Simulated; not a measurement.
NbAl$_{3}$ (charge −0.5): single-point calculation

- system: NbAl$_{3}$ (I4/mmm, 4 atoms in the cell, total charge −0.5)
- method: DFT PBE, scalar-relativistic, plane waves, PAW, no spin polarisation

The structure derives from a Materials Project entry. Figures and captions count atoms from 1; the log counts them from 0 in places.

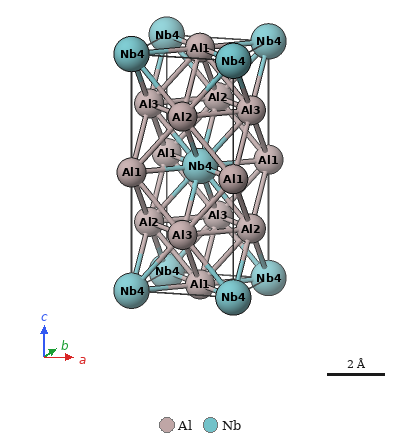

**Figure 1.** The structure (ball-and-stick view of the cell 2 times as large as that of the calculation, set on its symmetry axes, seen slightly off an axis; atoms are numbered from 1 in the order of the input). Near neighbours in the crystal (not all of them lie inside the picture): Al has 8 Al at 2.71 to 2.88 Å and 4 Nb at 2.71 to 2.88 Å; Nb has 12 Al at 2.71 to 2.88 Å.

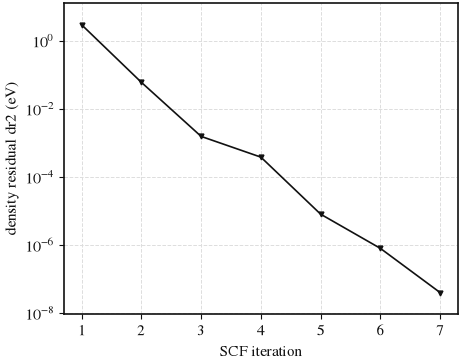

**Figure 2.** Convergence of the self-consistent field: density residual dr2 against the SCF iteration. The residual falls at every step.

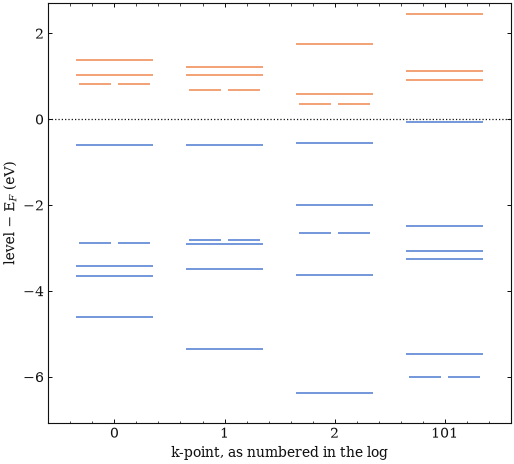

**Figure 3.** Kohn–Sham levels near the Fermi level (dotted) at the few k-points that the log prints; levels within 0.02 eV of each other stand side by side. The system is metallic on the full mesh.

The input that produced these results follows, with the program's output.

**Input file**
```yaml
crystal:
  lattice:
    - [3.8339658454, 0.0, 0.0]
    - [0.0, 3.8339658454, 0.0]
    - [-1.9169829227, -1.9169829227, 4.2924503537]
  atoms:
    - { symbol: Al, position: [0.5, 0.5, 0.0] }
    - { symbol: Al, position: [0.25, 0.75, 0.5] }
    - { symbol: Al, position: [0.75, 0.25, 0.5] }
    - { symbol: Nb, position: [0.0, 0.0, 0.0] }
total_charge: -0.5
basis:
  ecutwfc: 420
  fft_grid_basis: typed
kpoints:
  mp_grid: { grid: [10, 10, 10] }
hamiltonian:
  xc: pbe
  pseudopotentials: { kind: paw }
scf:
  occupations: { method: gaussian, width: 0.05 }
output:
  forces: true
  stress: true
  eigenvalues: true
  bader: true
  write_density: true
  volumetric_format: npy
```

Launch command:
```bash
dft run input.yaml --threads 1 --pin off --max-ram 2560MiB --backend cpu --events-out ev --progress --plain --runs-dir out
```

**The program's output**
```
Engine: dft, aarch64-unknown-linux-gnu
Pseudopotentials: kind: paw
Pseudopotential: Al, paw, valence charge 3, recommended cutoff 420 eV (normal), Al.paw
Pseudopotential: Nb, paw, valence charge 13, recommended cutoff 420 eV (normal), Nb.paw
Functional definition: PBE
  parameter kappa = 0.804
  parameter beta = 0.06672455060314922
  exchange = pbe_x(kappa = kappa, mu = beta*pi^2/3)
  correlation = pbe_c(beta = beta)
Crystal: 4 atoms, lattice volume = 63.096 Å³
Basis set: ecut = 420 eV, 1219 PW (Γ), exchange–correlation on 54×54×72 points (8 copies of the dense FFT grid, shifted against one another)
Bands: 16, of which v1, the nominal top of the filled ones, is band 11 counted from 1 (10 counted from 0)
Symmetry: 16 space group operations
Space group: I4/mmm (ITA 139), of the structure as read, at distance tolerance 4.0e-5 Å
k-points: 102 of 1000
Non-local potential: Al, projectors of the file, l = 0: 2, l = 1: 2, l = 2: 1
Non-local potential: Nb, projectors of the file, l = 0: 3, l = 1: 2, l = 2: 2, l = 3: 1
PAW form: soft (Blöchl's): semilocal exchange-correlation on the pseudo side does not see the compensation charge
PAW one-centre angular grid: Al, 110 points (default); XC on 64 Gauss nodes
PAW one-centre angular grid: Nb, 590 points (default); XC on 64 Gauss nodes
Initial density: superposition of atomic densities (neutral atoms scaled as one to the charged cell's electrons: chi_scale 0, normalization atom), corrected by the library's trained network
Initial wavefunctions: pseudopotential atomic-orbital guess
Functional: x = pbe(κ = 0.804, μ = 0.2195149727645171), c = pbe(β = 0.06672455060314922)
SCF iter   1: F=—  HF=-6161.165634 eV  |F-HF|=—  |Δ(HF+E_count)|=         —  Δρ=4.57e-2  dr2=2.92e0  ethr=1.77e-3  ⟨swp⟩=6.0  Hψ=9697  notcnv=0
preconditioner: auto → Kerker (q_TF=auto, 2.297 Å⁻¹)  [metal: Δε(μ)=0.033 eV  Ē_g=6.557 eV  σ=0.050 eV  W_gap=0.35  n_scr=10 (ndim 8)  ℏωp=17.8 eV  f_vac=0.000  D(μ)=1.18/eV (n_scr^D=10)]
SCF iter   2: F=—  HF=-6160.531933 eV  |F-HF|=—  |Δ(HF+E_count)|=   6.34e-1  Δρ=6.38e-3  dr2=5.96e-2  ethr=1.77e-3  ⟨swp⟩=2.7  Hψ=4102  notcnv=0  defer=50
SCF iter   3: F=—  HF=-6160.530010 eV  |F-HF|=—  |Δ(HF+E_count)|=   1.92e-3  Δρ=1.39e-3  dr2=1.54e-3  ethr=2.65e-4  ⟨swp⟩=2.4  Hψ=2753  notcnv=0  defer=50
SCF iter   4: F=—  HF=-6160.533216 eV  |F-HF|=—  |Δ(HF+E_count)|=   3.21e-3  Δρ=4.89e-4  dr2=3.79e-4  ethr=6.87e-6  ⟨swp⟩=2.0  Hψ=2737  notcnv=0  defer=50
SCF iter   5: F=—  HF=-6160.533185 eV  |F-HF|=—  |Δ(HF+E_count)|=   3.15e-5  Δρ=8.38e-5  dr2=8.01e-6  ethr=1.69e-6  ⟨swp⟩=2.2  Hψ=2124  notcnv=0  defer=50
SCF iter   6: F=—  HF=-6160.533230 eV  |F-HF|=—  |Δ(HF+E_count)|=   4.53e-5  Δρ=2.73e-5  dr2=7.93e-7  ethr=3.56e-8  ⟨swp⟩=2.0  Hψ=2270  notcnv=0  defer=49
SCF iter   7: F=-6160.533230 eV  HF=-6160.533230 eV  |F-HF|=3.23e-8  |Δ(HF+E_count)|=   1.46e-7  Δρ=6.20e-6  dr2=3.99e-8  ethr=4.44e-10  ⟨swp⟩=6.8  Hψ=6595  notcnv=0
SCF 1 converged in 7 iterations: F = -6160.533230 eV  dr2 = 3.99e-8
  greatest PAW one-centre occupation: 0.998 electrons in one spin orbital (limit 2), on the Nb atom at site 3 (counted from 0), in its partial waves of l = 0
SCF converged after 7 iterations
Free energy (F): -6160.533230 eV
Harris-Foulkes:  -6160.533230 eV  (|F-HF|=3.23e-8)
Internal energy: -6160.530600 eV  (E = F + TS)
E sigma→0 (E₀):  -6160.531915 eV
Entropy (-TS):   -0.002630 eV (-0.658 meV/atom)
Fermi energy:    12.119229 eV
--- Per-component energies (eV) ---
  E_band       = -88.420926
  E_kinetic    = 475.390534
  E_local      = -1114.428815  (includes V_loc(G=0)·N_el)
  E_nonlocal   = 153.714275
  E_hartree    = 413.051063
  E_xc         = -301.757124
  E_vxc        = -309.030425  (∫ρ·V_xc dr)
  E_paw        = -4477.236119  (= ΣΔE_a)
  E_vpaw       = -120.161322  (= ΣTr[D̂ρ^β])
  E_aug_tail   = 0.000000  (compensation charges beyond the density's cutoff)
  E_ewald      = -1309.264414
  E_smearing   = -0.002630  (= −TS)
  E_closure    = -0.000000  (closes the sum)
  E_deformation_potential = -9.645674  (in the stress; not in F)
  Σ components = -6160.533230   (vs F -6160.533230, Δ=0.00e0)
--- Forces (eV/Å), atoms counted from 1 ---
  atom   1  Al    -0.00000000    -0.00000000    -0.00000000
  atom   2  Al    -0.00000000     0.00000000     0.00000000
  atom   3  Al     0.00000000     0.00000000    -0.00000000
  atom   4  Nb    -0.00000000     0.00000000     0.00000000
  max |Σ_I F_I| component: 2.61e-30 eV/Å
--- Stress (GPa, compression-positive) ---
       -4.833616      -0.000000       0.000000
       -0.000000      -4.833616      -0.000000
        0.000000      -0.000000      -5.381362
  P = ⅓ Tr σ = -5.0162 GPa (-50.162 kbar)
--- Band table (eV; the first three rows and the last of 102) ---
  k-point 0: bands = ["-42.9239", "-19.1176", "-19.1176", "-18.9843", "0.8481", "7.5201", "8.4579", "8.7029", "9.2398", "9.2398", "11.5095", "12.9333", "12.9333", "13.1385", "13.5040", "15.8624"]
  k-point 1: bands = ["-42.9239", "-19.1177", "-19.1177", "-18.9852", "0.9361", "6.7749", "8.6380", "9.2089", "9.2955", "9.2955", "11.5251", "12.8098", "12.8098", "13.1396", "13.3324", "15.8987"]
  k-point 2: bands = ["-42.9239", "-19.1179", "-19.1179", "-18.9875", "1.1966", "5.7485", "8.4834", "9.4585", "9.4585", "10.1323", "11.5667", "12.4703", "12.4703", "12.7028", "13.8702", "16.0530"]
  k-point 101: bands = ["-42.9182", "-19.1785", "-19.1778", "-18.9742", "4.8342", "6.1081", "6.1164", "6.6488", "8.8557", "9.0601", "9.6421", "12.0483", "13.0401", "13.2459", "14.5722", "14.8792"]
--- Bader charges: 4 sites ---
  site symbol  charge [e]  shift [e]
     0     Al      0.1274     0.0048
     1     Al      0.0173     0.0004
     2     Al      0.0173     0.0004
     3     Nb     -0.6620     0.0040
  estimated error of the sums over rays = 1.2e-3 e
```

**Results in brief**

- outcome: converged
- space group (tolerance 0.01 Å): I4/mmm (139)
- electrons treated: 22.500
- free energy: −6160.5332 eV
- Fermi energy: 12.119 eV
- gap on the k-point mesh: none (metallic)
- pressure: −5.02 GPa
- largest force (length of the vector): under 0.001 eV/Å
- hardware: 1 thread of Arm Neoverse N1, 98 GiB of memory available, shared host
- wall time: 77 s
- peak memory: 0.37 GiB
